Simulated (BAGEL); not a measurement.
**C2H8Si (dimethylsilane): HF/def2-SVP (density fitting with qzvpp-jkfit)**

What is the energy change on altering one bond length of C2H8Si (dimethylsilane) at HF/def2-SVP (density fitting with qzvpp-jkfit)? 

The calculation is run with BAGEL 1.2.2.

3 further runs of the same task are left out: 3 set aside as unsound or not needed. Runs told in other sessions of the task aren't counted.

**Measured values to compare with.**

From NIST CCCBDB, for the gas: dipole moment 0.75 D.

The runs below are set against these values where they give the same quantity.

### 1 The system as given

C2H8Si has 11 atoms, charge 0, and is taken as a singlet. SMILES: `C[SiH2]C`. The shape is that of a PBE0-D4/def2-TZVP optimisation.

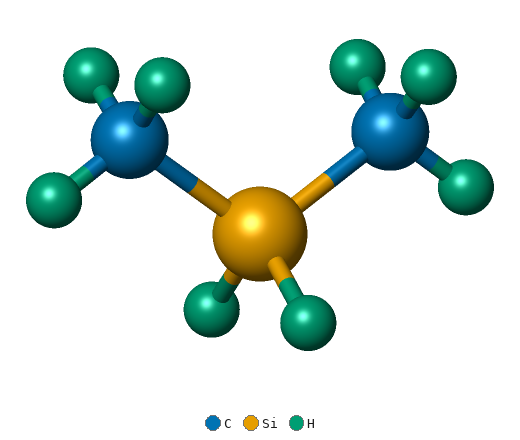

Viewed from a chosen angle; carbon blue, silicon amber, hydrogen teal.

### 2 A single-point energy at HF/def2-SVP (density fitting with qzvpp-jkfit)

File input.json:

```json
{ "bagel" : [

{
  "title" : "molecule",
  "basis" : "svp",
  "df_basis" : "qzvpp-jkfit",
  "angstrom" : true,
  "geometry" : [
    { "atom" : "C", "xyz" : [   -1.050200,    0.967200,   -0.661200 ] },
    { "atom" : "Si", "xyz" : [   -0.309200,   -0.653200,   -0.087600 ] },
    { "atom" : "C", "xyz" : [    1.346600,   -0.392300,    0.745700 ] },
    { "atom" : "H", "xyz" : [   -2.015800,    0.806900,   -1.146100 ] },
    { "atom" : "H", "xyz" : [   -0.391700,    1.464600,   -1.377800 ] },
    { "atom" : "H", "xyz" : [   -1.204900,    1.644900,    0.182100 ] },
    { "atom" : "H", "xyz" : [   -0.139900,   -1.564200,   -1.256100 ] },
    { "atom" : "H", "xyz" : [   -1.245100,   -1.319300,    0.863300 ] },
    { "atom" : "H", "xyz" : [    2.058200,    0.075200,    0.060400 ] },
    { "atom" : "H", "xyz" : [    1.772600,   -1.342000,    1.077400 ] },
    { "atom" : "H", "xyz" : [    1.244800,    0.255200,    1.620300 ] }
  ]
},
{ "title" : "hf" },
{ "title" : "print", "file" : "orbitals.molden", "orbitals" : true }

]}
```

Command:

```bash
BAGEL_NUM_THREADS=1 BAGEL input.json > input.out
```

The program printed:

```text
* using 1 threads per process

  ===============================================================
  ===============================================================

  *** Geometry ***

  { "atom" : "C", "xyz" : [     -1.984590,      1.827743,     -1.249487 ] },
  { "atom" : "Si", "xyz" : [     -0.584303,     -1.234369,     -0.165540 ] },
  { "atom" : "C", "xyz" : [      2.544705,     -0.741340,      1.409169 ] },
  { "atom" : "H", "xyz" : [     -3.809310,      1.524820,     -2.165815 ] },
  { "atom" : "H", "xyz" : [     -0.740206,      2.767693,     -2.603665 ] },
  { "atom" : "H", "xyz" : [     -2.276931,      3.108411,      0.344119 ] },
  { "atom" : "H", "xyz" : [     -0.264373,     -2.955910,     -2.373685 ] },
  { "atom" : "H", "xyz" : [     -2.352898,     -2.493116,      1.631401 ] },
  { "atom" : "H", "xyz" : [      3.889434,      0.142107,      0.114139 ] },
  { "atom" : "H", "xyz" : [      3.349729,     -2.536012,      2.035991 ] },
  { "atom" : "H", "xyz" : [      2.352331,      0.482258,      3.061923 ] },

  Number of auxiliary basis functions:      422

  Since a DF basis is specified, we compute 2- and 3-index integrals:
    o Being stored without compression. Storage requirement is 0.025 GB

  Number of basis functions:       86
  Number of electrons      :       34

    * METHOD: MOLECULE                             0.19

  *** RHF ***

  === Nuclear Repulsion ===
   114.1585042208

      * DIIS with orbital gradients will be used.

  === RHF iteration (svp) ===
      0       -369.05808961          0.01529171           0.05
      1       -369.17234194          0.00632591           0.05
      2       -369.19108551          0.00130408           0.05
      3       -369.19225929          0.00012422           0.05
      4       -369.19227210          0.00003379           0.05
      5       -369.19227315          0.00000596           0.05
      6       -369.19227318          0.00000107           0.05
      7       -369.19227318          0.00000015           0.05
      8       -369.19227318          0.00000003           0.05
      9       -369.19227318          0.00000001           0.05
    * SCF iteration converged.

    * Permanent dipole moment:
           (   -0.124278,    -0.256079,    -0.035256) a.u.

    * METHOD: HF                                   0.67

    * METHOD: PRINT                                0.02

  ===============================================================
```

Wall time 1 s (1 thread of Arm Neoverse V1, shared host).

### 3 The distorted shape

File input.json:

```json
{ "bagel": [

{
  "title": "molecule",
  "basis": "svp",
  "df_basis": "qzvpp-jkfit",
  "angstrom": true,
  "geometry": [
    { "atom": "C", "xyz": [      -0.926435,       0.425019,      -1.335867 ] },
    { "atom": "Si", "xyz": [      -0.185435,      -1.195381,      -0.762267 ] },
    { "atom": "C", "xyz": [       1.470365,      -0.934481,       0.071033 ] },
    { "atom": "H", "xyz": [      -1.892035,       0.264719,      -1.820767 ] },
    { "atom": "H", "xyz": [      -0.267935,       0.922419,      -2.052467 ] },
    { "atom": "H", "xyz": [      -1.204900,       1.644900,       0.182100 ] },
    { "atom": "H", "xyz": [      -0.016135,      -2.106381,      -1.930767 ] },
    { "atom": "H", "xyz": [      -1.121335,      -1.861481,       0.188633 ] },
    { "atom": "H", "xyz": [       2.181965,      -0.466981,      -0.614267 ] },
    { "atom": "H", "xyz": [       1.896365,      -1.884181,       0.402733 ] },
    { "atom": "H", "xyz": [       1.368565,      -0.286981,       0.945633 ] }
  ]
},

{
  "title": "hf",
  "charge": 0
},

{
  "title": "print",
  "file": "orbitals.molden",
  "orbitals": true
}

]}
```

Command:

```bash
BAGEL_NUM_THREADS=1 BAGEL input.json > input.out
```

The program printed:

```text
* using 1 threads per process

  ===============================================================
  ===============================================================

  *** Geometry ***

  { "atom" : "C", "xyz" : [     -1.750708,      0.803170,     -2.524423 ] },
  { "atom" : "Si", "xyz" : [     -0.350421,     -2.258943,     -1.440476 ] },
  { "atom" : "C", "xyz" : [      2.778587,     -1.765913,      0.134233 ] },
  { "atom" : "H", "xyz" : [     -3.575428,      0.500246,     -3.440751 ] },
  { "atom" : "H", "xyz" : [     -0.506324,      1.743119,     -3.878601 ] },
  { "atom" : "H", "xyz" : [     -2.276931,      3.108411,      0.344119 ] },
  { "atom" : "H", "xyz" : [     -0.030491,     -3.980483,     -3.648621 ] },
  { "atom" : "H", "xyz" : [     -2.119016,     -3.517689,      0.356465 ] },
  { "atom" : "H", "xyz" : [      4.123316,     -0.882466,     -1.160796 ] },
  { "atom" : "H", "xyz" : [      3.583610,     -3.560586,      0.761055 ] },
  { "atom" : "H", "xyz" : [      2.586213,     -0.542315,      1.786987 ] },

  Number of auxiliary basis functions:      422

  Since a DF basis is specified, we compute 2- and 3-index integrals:
    o Being stored without compression. Storage requirement is 0.025 GB

  Number of basis functions:       86
  Number of electrons      :       34

    * METHOD: MOLECULE                             0.19

  *** RHF ***

  === Nuclear Repulsion ===
   111.8578443069

      * DIIS with orbital gradients will be used.

  === RHF iteration (svp) ===
      0       -368.89994606          0.01523510           0.05
      1       -369.01892708          0.00785166           0.05
      2       -369.04862821          0.00156090           0.05
      3       -369.05081315          0.00048849           0.05
      4       -369.05096910          0.00010241           0.05
      5       -369.05098623          0.00003161           0.05
      6       -369.05098755          0.00000798           0.05
      7       -369.05098763          0.00000178           0.05
      8       -369.05098763          0.00000058           0.05
      9       -369.05098763          0.00000016           0.05
     10       -369.05098763          0.00000005           0.05
     11       -369.05098763          0.00000002           0.05
     12       -369.05098763          0.00000001           0.05
    * SCF iteration converged.

    * Permanent dipole moment:
           (   -0.229587,     0.124890,     0.327516) a.u.

    * METHOD: HF                                   0.83

    * METHOD: PRINT                                0.02

  ===============================================================
```

It took 1.2 s on 1 thread of Arm Neoverse V1, shared host.

### 4 What came out

Level: HF/def2-SVP (density fitting with qzvpp-jkfit).

| quantity | value |
| --- | --- |
| first shape: total energy | -369.19227 Eh |
| first shape: dipole moment | 0.73 D |
| first shape: HOMO energy | -12.06 eV |
| first shape: LUMO energy | 4.49 eV |
| first shape: HOMO–LUMO gap | 16.55 eV |
| distorted shape: total energy | -369.05099 Eh |
| distorted shape: dipole moment | 1.07 D |
| distorted shape: HOMO energy | -10.28 eV |
| distorted shape: LUMO energy | 1.76 eV |
| distorted shape: HOMO–LUMO gap | 12.04 eV |
| energy change with the C1–H6 bond stretched from 1.093 to 1.967 Å | 3.845 eV |

With the C1–H6 bond stretched from 1.093 to 1.967 Å the energy rises by 3.84 eV (371 kJ/mol). The first shape isn't relaxed at this level, so the change isn't measured from a minimum. A restricted reference can't describe the breaking bond well at this length. The measured dipole moment is 0.75 D (NIST CCCBDB); the computed value is 0.02 D (2.8 %) too low.
